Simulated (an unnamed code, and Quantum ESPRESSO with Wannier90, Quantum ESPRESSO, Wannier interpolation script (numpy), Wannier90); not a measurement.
## Do two codes agree on the Hall response of Fe?

The same cell of Fe goes through two programs. Which numbers are robust?

Calculated with the unnamed code, and Quantum ESPRESSO with Wannier90; PBEsol, plane waves, spinors with spin–orbit coupling; Wannier interpolation.

**What experiment says.** Anomalous Hall conductivity: 1032 S/cm (counted along the magnetisation); bulk iron, as quoted in X. Wang, D. Vanderbilt, J. R. Yates and I. Souza, arXiv:0708.0858 (2007), Table II.

This is a report of a sequence of runs, with most program output left out.

**1. The starting structure**

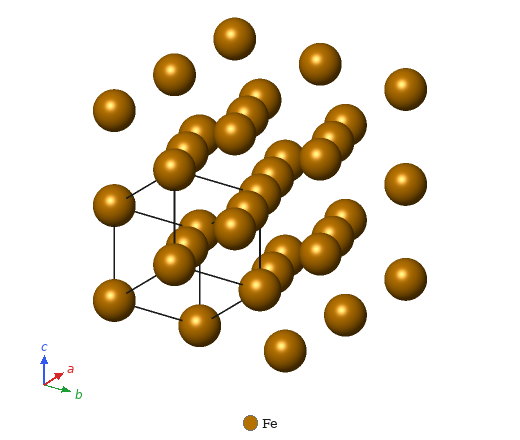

The cell as given, from a free direction (iron orange). 2×2×2 cells are drawn. This picture shows the conventional cell, with its axes. Some periodic images of atoms are drawn too.

As a file:

```cif
data_structure
_symmetry_space_group_name_H-M 'P 1'
_symmetry_Int_Tables_number 1
_cell_length_a 2.4598
_cell_length_b 2.4598
_cell_length_c 2.4598
_cell_angle_alpha 109.471
_cell_angle_beta 109.471
_cell_angle_gamma 109.471
_cell_volume 11.46
loop_
_atom_site_label
_atom_site_type_symbol
_atom_site_fract_x
_atom_site_fract_y
_atom_site_fract_z
_atom_site_occupancy
Fe1 Fe 0.00000 0.00000 0.00000 1
```

The cell is taken from the Crystallography Open Database. 

**2. Self-consistent run, the unnamed code**

Anomalous and spin Hall currents need spin–orbit coupling here, so the states are spinors from the start. The run fixes the density and the energy scale for the windows of the Wannier step. With the coupling on, the direction of the moments lowers the symmetry and decides which components may be finite. A path through the zone is solved too, as a test for the model.

Starting order: parallel moments, majority spin along (0.00, 0.00, 1.00).

The input, input.yaml:

```yaml
crystal:
  lattice:
    - [-1.4201633333, 1.4201633333, 1.4201633333]
    - [1.4201633333, -1.4201633333, 1.4201633333]
    - [1.4201633333, 1.4201633333, -1.4201633333]
  atoms:
    - { symbol: Fe, position: [0.0, 0.0, 0.0], spin: 2.8, spin_axis: [0.0, 0.0, 1.0] }
kpoints:
  mp_grid: { grid: [10, 10, 10] }
  band_path:
    path:
      - [0.0, 0.0, 0.0]
      - [0.5, -0.5, 0.5]
      - [0.0, 0.0, 0.5]
      - [0.0, 0.0, 0.0]
      - [0.25, 0.25, 0.25]
      - [0.5, -0.5, 0.5]
    npoints: 15
scf:
  occupations: { method: fermi_dirac, width: 0.05 }
  n_extra_bands: 12
  max_iter: 120
hamiltonian:
  xc: pbesol
  pseudopotentials: { kind: nc_fr }
magnetization:
  noncollinear: true
  spin_orbit: true
basis:
  ecutwfc: 980.0
output:
  write_bands: true
  eigenvalues: true
checkpoint:
  write: ck
```

Command:

```sh
> dft run input.yaml --threads 4 --pin off --max-ram 8192MiB --backend cpu --events-out ev --progress --plain --runs-dir out
```

The job ended after 22 s (4 threads of Arm Neoverse N1, shared host; peak memory 0.43 GiB).

This step gave:

```yaml
fermi_energy: 18.19 eV
magnetization: 2.152 μB
```

The run ends ferromagnetic, in the typed pattern.

The cutoff lies under the one recommended for these potentials, to save time; total energies need not be converged at it.

**3. Wannier functions**

The dense sums are done on a tight-binding model made from this coarse mesh. The frozen window covers the Fermi energy, where the model has to be best; the outer window reaches high to give the trial orbitals states to project on.

Trial orbitals: Fe 4s, Fe 4p and Fe 3d (18 spinor functions). The windows are counted from the Fermi energy of the run before: outer to 48.0 eV above it, frozen to 3.0 eV.

input.yaml, the sections that differ from step 2:

```yaml
kpoints:
  mp_grid: { grid: [10, 10, 10] }
checkpoint:
  read: ck
  post_process_only: true
output:
  wannier:
    kmesh: [7, 7, 7]
    projections:
      - { species: Fe, l: s, shell: 4 }
      - { species: Fe, l: p, shell: 4 }
      - { species: Fe, l: d, shell: 3 }
    seedname: w
    disentanglement:
      window: [9.57, 66.19]
      frozen_window: [9.57, 21.19]
      conv_tol: 1.0e-07
      mix: 1.0
    minimise: true
    conv_tol: 1.0e-05
    max_iter: 1500
    write_tb: true
    ahc: { kmesh: [21, 21, 21], sigma_tolerance_s_per_cm: 10.0 }
# crystal, scf, hamiltonian, magnetization, basis: as in step 2
```

Run time: 86 s. Hardware: 4 threads; peak memory 1.1 GiB; 5.1 min of CPU time.

This step gave:

```
gauge-invariant spread                         : 10.37 Å²
total spread                                   : 12.79 Å²
line searches of the spread                    : 40
subspace iterations                            : 42
mean miss of frozen states between mesh points : 0.004517 eV
```

The run warns that some states missed the solver's threshold; the test on the path below shows whether that reached the model.

**4. Sums over the zone**

Now the model is summed over the zone. Several meshes show the convergence; the finer ones use the symmetry of the state to skip equivalent points.

A script picks the subspace from the projections, lowers the spread by a short descent, and takes spin and orbital operators from the orthonormalised projections. Pairs of states closer than 0.02 eV are damped in the spin and orbital sums (the key broadening serves the optics alone). Meshes are rounded to multiples of the Wannier mesh, and the results are averaged over the point group, which imposes its zeros and equalities. The tops of the windows are set anew from the energies on the Wannier mesh. The key l_leaves_out drops the listed p shells from the orbital operator. Vectors are given as (σ_yz, σ_zx, σ_xy). The axis is that of the majority spin, which the programs print as a positive magnetization (up less down electrons); the magnetic moment of electrons points against their spin, so papers that count along it give the other sign.

The input, berry.in:

```
seed = w
model = projections
fermi_energy = 18.19172
temperature = 300
threads = 4
electrons = 8
moments = 0.000 0.000 2.140
meshes = 49 49 49  105 105 105  154 154 154
reduce_mesh = true
outer_window = 9.57 64.28
frozen_window = 9.57 21.19
subspace_iterations = 15
spread_steps = 150
start = atomic
l_leaves_out = 2  # p shells of the metals
broadening = 0.05
plane = -0.0 -0.5 -0.5  0 1 0  0 0 1
plane_points = 61
node_window = 0.2
node_mesh = 14
tight_binding_limit = true
bands_file = bands.tsv
path = 0 0 0  0.5 -0.5 0.5  0 -0 0.5  0 0 0  0.25 0.25 0.25  0.5 -0.5 0.5
check_window = 1.5
```

Command:

```sh
> python berry.py berry.in
```

It took 3.1 min on 4 threads; peak memory 0.63 GiB.

The model follows the run's bands within 1.5 eV of the Fermi energy to 6.2 meV r.m.s. and 25 meV at worst, inside the 50 and 400 meV that were set as limits.

On the meshes from coarse to fine the Hall conductivity along the spin axis at 300 K reads -766, -738 and -704 S/cm. The last step changes it by about 5 %, in the same direction as the step before and not much less, so it is still drifting.

On the meshes from coarse to fine the spin Hall component z:xy at 300 K reads 131, 126 and 126 (hbar/e) S/cm. The last step changes it by under 1 %, so at the Fermi energy the sum has settled for this model.

T = 300 K, mesh [154, 154, 154]. The anomalous Hall conductivity, xy by shift of the Fermi energy, zero at the neutral filling:

```csv
shift of the Fermi energy (eV),"anomalous Hall conductivity, xy (S/cm)"
-1.50,497
-1.25,-547
-1.00,-945
-0.75,410
-0.50,-162
-0.25,-669
0.00,-704
0.25,-649
0.50,-445
0.75,-387
1.00,-395
1.25,-422
1.50,-360
```

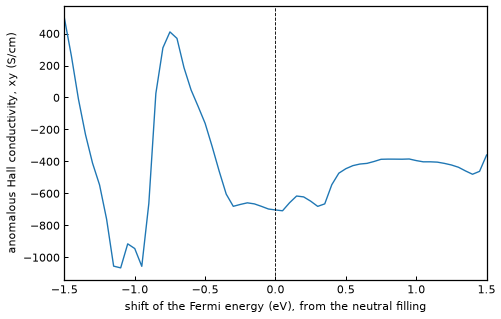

Anomalous Hall conductivity, xy, plotted against shift of the Fermi energy.

T = 300 K, mesh [154, 154, 154]. The spin Hall conductivity, z:xy by shift of the Fermi energy, zero at the neutral filling:

```csv
shift of the Fermi energy (eV),"spin Hall conductivity, z:xy ((hbar/e) S/cm)"
-1.4,-222
-1.2,-219
-1.0,121
-0.8,112
-0.6,49.2
-0.4,-13.1
-0.2,44.7
0.0,126
0.2,65.9
0.4,-7.7
0.6,-58.3
0.8,-45
1.0,-23.7
1.2,0.300
1.4,50.2
```

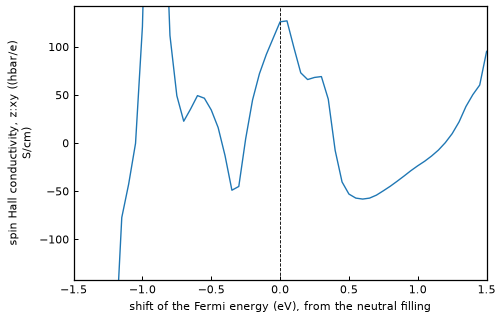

Spin Hall conductivity, z:xy against shift of the Fermi energy.

**5. SCF on spinors, Quantum ESPRESSO**

The second program starts from the same cell and the same pattern of moments (typed as fractions of the valence charge, somewhat larger).

Starting order: parallel moments, majority spin along (0.00, 0.00, 1.00).

The input, scf.in:

```
&control
  calculation = 'scf', prefix = 'w', outdir = './tmp', pseudo_dir = './pseudo'
/
&system
  ibrav = 0, nat = 1, ntyp = 1
  ecutwfc = 77
  occupations = 'smearing', smearing = 'fd', degauss = 0.003675
  nbnd = 29
  noncolin = .true., lspinorb = .true.
  starting_magnetization(1) = 0.262, angle1(1) = 0.0000, angle2(1) = 0.0000
/
&electrons
  conv_thr = 1e-09, mixing_beta = 0.4, mixing_mode = 'plain', electron_maxstep = 100
/
CELL_PARAMETERS angstrom
 -1.42016333 1.42016333 1.42016333
 1.42016333 -1.42016333 1.42016333
 1.42016333 1.42016333 -1.42016333
ATOMIC_SPECIES
 Fe 1.0 Fe.upf
ATOMIC_POSITIONS crystal
 Fe 0.00000000 0.00000000 0.00000000
K_POINTS automatic
 10 10 10 0 0 0
```

Command:

```sh
> OMP_NUM_THREADS=1 mpirun -n 4 pw.x -nk 4 -in scf.in > scf.out
```

Read from the output:

```yaml
fermi_energy: 18.20 eV
magnetization: 0, 0, 2.15 μB
absolute_magnetization: 2.28 μB
```

The run ends ferromagnetic, in the typed pattern.

**6. Non-self-consistent run**

This interface needs every point of a uniform mesh, without symmetry, and many empty states for the outer window.

The input, nscf.in:

```
&control
  calculation = 'nscf', prefix = 'w', outdir = './tmp', pseudo_dir = './pseudo', verbosity = 'low'
/
&system
  ibrav = 0, nat = 1, ntyp = 1
  ecutwfc = 77
  occupations = 'smearing', smearing = 'fd', degauss = 0.003675
  nbnd = 46
  noncolin = .true., lspinorb = .true.
  starting_magnetization(1) = 0.262, angle1(1) = 0.0000, angle2(1) = 0.0000
  nosym = .true., noinv = .true.
/
&electrons
  conv_thr = 1e-09, mixing_beta = 0.4, mixing_mode = 'plain', electron_maxstep = 100, diago_full_acc = .true.
/
CELL_PARAMETERS angstrom
 -1.42016333 1.42016333 1.42016333
 1.42016333 -1.42016333 1.42016333
 1.42016333 1.42016333 -1.42016333
ATOMIC_SPECIES
 Fe 1.0 Fe.upf
ATOMIC_POSITIONS crystal
 Fe 0.00000000 0.00000000 0.00000000
K_POINTS crystal
343
 0.0000000000 0.0000000000 0.0000000000 0.00291545
 0.0000000000 0.0000000000 0.1428571429 0.00291545
 0.0000000000 0.0000000000 0.2857142857 0.00291545
 ... (the rest of the uniform mesh)
```

Command:

```sh
> OMP_NUM_THREADS=1 mpirun -n 4 pw.x -nk 4 -in nscf.in > nscf.out
```

**7. The interface to Wannier90**

Overlaps between neighbouring points give spreads and the position operator; the spin matrices serve the spin current.

The input, pw2wan.in:

```
&inputpp
  outdir = './tmp', prefix = 'w', seedname = 'w'
  write_mmn = .true., write_amn = .true., write_spn = .true., spn_formatted = .true., write_uHu = .true.
/
```

Command:

```sh
> OMP_NUM_THREADS=1 mpirun -n 4 pw2wannier90.x -in pw2wan.in > pw2wannier90.out
```

**8. Wannier90**

The subspace is chosen for smoothness across the zone with the frozen states kept; with no localisation steps the functions are the projections of the trial orbitals on that subspace.

The input, w.win:

```
num_wann = 18
num_bands = 38
exclude_bands = 1-8
dis_win_max = 69.79
dis_froz_max = 21.2
dis_num_iter = 100
dis_conv_tol = 1e-7
dis_mix_ratio = 0.8
num_iter = 0
conv_tol = 1e-6
conv_window = 4
num_print_cycles = 50
guiding_centres = true
spinors = true
spn_formatted = true
write_u_matrices = true
begin projections
f=0.000000,0.000000,0.000000:s;p;d
end projections
begin unit_cell_cart
ang
 -1.42016333 1.42016333 1.42016333
 1.42016333 -1.42016333 1.42016333
 1.42016333 1.42016333 -1.42016333
end unit_cell_cart
begin atoms_frac
Fe 0.00000000 0.00000000 0.00000000
end atoms_frac
mp_grid = 7 7 7
begin kpoints
 0.0000000000 0.0000000000 0.0000000000
 0.0000000000 0.0000000000 0.1428571429
 0.0000000000 0.0000000000 0.2857142857
 ... (the rest of the uniform mesh)
end kpoints
```

Command:

```sh
> OMP_NUM_THREADS=1 mpirun -n 4 wannier90.x w > wannier90.out
```

Numbers from this step:

```
gauge-invariant spread : 9.909 Å²
diagonal spread        : 9.72e-6 Å²
off-diagonal spread    : 8.171 Å²
total spread           : 18.08 Å²
```

Interpolated by postw90 (geninterp) along a path through the zone, the model misses the run's bands near the Fermi energy by 7.1 meV r.m.s. (54 meV at most).

**9. Interpolation on dense meshes**

The same sums are made on Wannier90's model.

A script takes Wannier90's subspace and gauge as they are, with no iterations of its own, and reads the exact spin matrices. Pairs of states closer than 0.02 eV are damped in the spin and orbital sums (the key broadening serves the optics alone). Meshes are rounded to multiples of the Wannier mesh, and the results are averaged over the point group, which imposes its zeros and equalities. The key l_leaves_out drops the listed p shells from the orbital operator. Vectors are given as (σ_yz, σ_zx, σ_xy). The axis is that of the majority spin, which the programs print as a positive magnetization (up less down electrons); the magnetic moment of electrons points against their spin, so papers that count along it give the other sign.

The input, berry.in:

```
seed = w
model = wannier90
reduce_mesh = true
fermi_energy = 18.19856
temperature = 300
threads = 4
electrons = 8
moments = 0.000 0.000 2.207
meshes = 49 49 49  105 105 105  154 154 154
outer_window = 9.52 69.79
frozen_window = 9.52 21.2
l_leaves_out = 2  # p shells of the metals
broadening = 0.05
plane = -0.5 -0.5 -0.0  1 0 0  0 1 0
plane_points = 61
node_window = 0.2
node_mesh = 14
```

Command:

```sh
> python berry.py berry.in
```

Wall time 2.9 min (4 threads); peak memory 0.49 GiB; 11 min of CPU time.

The model follows the run's bands within 1.5 eV of the Fermi energy to 7.1 meV r.m.s. and 54 meV at worst, inside the 50 and 400 meV that were set as limits.

On the meshes from coarse to fine the Hall conductivity along the spin axis at 300 K reads -733, -718 and -710 S/cm. The last step changes it by about 1 %, so at the Fermi energy the sum has settled for this model.

On the meshes from coarse to fine the spin Hall component z:xy at 300 K reads 129, 129 and 125 (hbar/e) S/cm. The last step changes it by about 4 %.

**10. Side by side**

Potentials: norm-conserving in the unnamed code, norm-conserving in Quantum ESPRESSO (the same PseudoDojo files). Cutoffs 980 and 1047.6 eV, self-consistent meshes 10×10×10 and 10×10×10, smearing 0.05 and 0.05 eV.

```csv
quantity,unnamed code,Quantum ESPRESSO
Hall conductivity along the spin axis (S/cm),-704,-710
spin Hall conductivity ((hbar/e) S/cm),126,125
"miss along the path near the Fermi energy, r.m.s. (eV)",0.006157,0.0071
```

The runs together. Table of anomalous Hall conductivity by shift of the Fermi energy, zero at the neutral filling:

```csv
shift of the Fermi energy (eV),unnamed code (S/cm),Quantum ESPRESSO (S/cm)
-1.4,-10.5,-224
-1.2,-761,-792
-1.0,-945,-950
-0.8,311,295
-0.6,47.7,11.2
-0.4,-461,-505
-0.2,-659,-639
0.0,-704,-710
0.2,-622,-610
0.4,-546,-538
0.6,-416,-412
0.8,-386,-383
1.0,-395,-396
1.2,-412,-420
1.4,-480,-471
```

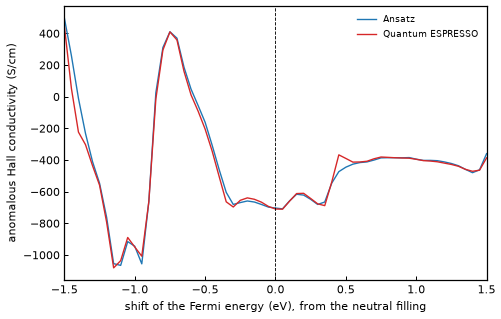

Anomalous Hall conductivity against shift of the Fermi energy.

**11. By hand**

The volume an atom is 11.46 Å³, and its cube root, d = 2.25 Å, serves as a length scale. One conductance quantum over that length gives (e²/h)/d = 3.874×10⁻⁵ S / 2.25×10⁻⁸ cm = 1722 S/cm. The computed -710 S/cm is -0.41 of that. For a sample with a resistivity of 50 μΩ cm (σ = 2×10⁴ S/cm, a value assumed for the example) the Hall angle would be -710/20000 = -3.5 %.

**12. What came out**

| Property | Result |
| --- | --- |
| Hall conductivity along the spin axis, the unnamed code | -704 S/cm |
| Hall conductivity along the spin axis, Quantum ESPRESSO | -710 S/cm |
| spin Hall conductivity, the unnamed code | 126 (hbar/e) S/cm |
| spin Hall conductivity, Quantum ESPRESSO | 125 (hbar/e) S/cm |

**Reading.** The Hall conductivities, -704 and -710, differ by 0.85 % of the larger, which lies inside the last mesh step of the sums (34), so no difference between the programs is shown. The spin Hall conductivities, 126 and 125, differ by 0.79 % of the larger, which lies inside the last mesh step of the sums (4.4), so no difference between the programs is shown. In doubt for the unnamed code: the spin Hall value (on the coarsest mesh the averaging over the point group removed a part that isn't small against it). A shift of the Fermi energy by ±0.1 eV moves the largest component of the unnamed-code model between -709 and -658 S/cm. Leaving out the off-diagonal position elements (the tight-binding limit) moves the Hall vector by 0.61 %. The Nernst value follows the slope of the Hall curve: the Mott formula on that slope gives 0.081 A/(m K) against 0.11 from the full integral. In doubt for Quantum ESPRESSO: the spin Hall value (on the coarsest mesh the averaging over the point group removed a part that isn't small against it). Over the scan the two curves (xy) lie furthest apart at a shift of -1.40 eV (-10.5 against -224), which is 20 % of the larger curve's peak. Both models are summed by one script on like meshes, so this tests the states and the Wannier functions, not the sum. The spin operators differ too: projected for the unnamed code, exact for Quantum ESPRESSO. postw90, at 0 K, on coarse meshes and at the typed Fermi energy, gives a Hall vector of (0, 0, -680) S/cm on 35×35×35 and a spin Hall component z:xy of 39.4 on 42×42×42; sums at 0 K on such meshes scatter, so these are rough checks. The self-consistent runs give net moments of 2.15 and 2.15 μB a cell. In the results only the spin Hall component with the spin along the moments is given; where spin–orbit splittings are small, it also hangs on the damping of close pairs (0.02 eV here). Only the intrinsic part is computed; wherever there are carriers, scattering adds side-jump and skew parts of either sign. The typed magnetic state was kept.

Computed beside measured (counted along the magnetisation):

```csv
run,computed (S/cm),measured,ratio
unnamed code,704,1032,0.68
Quantum ESPRESSO,710,1032,0.69
```

How well it matches: The last run gives 0.69 of the measured value, the right size but not more. The cited paper computes 753 S/cm itself, close to the value here, so the miss is not peculiar to this run. The direction of the moments in the measurement isn't matched here. Measured values hold side-jump and skew-scattering parts, disorder and temperature, and differ between samples; the intrinsic part is sensitive to where the functional puts states near the Fermi energy.

[Logs and program files are shortened in this print: banners, set-up blocks, solver, clock and traceback lines can be left out without a mark of their own.]

[Logs are printed without paths, hosts, clocks, repeated set-up lines and the standing remarks that a program may print on its own settings, such as how far it seeks lower states.]

[Hosts, paths, dates, database ids (printed as entryN), source tags and the programs' standing remarks are cut or masked in the printed files.]

[Where a cell is said to come from a database of computed structures, the database is the Materials Project.]

[Lattice constants of own cells that a recipe calls measured were typed without a cited source.]

[This study's Quantum ESPRESSO runs used version 7.5.]
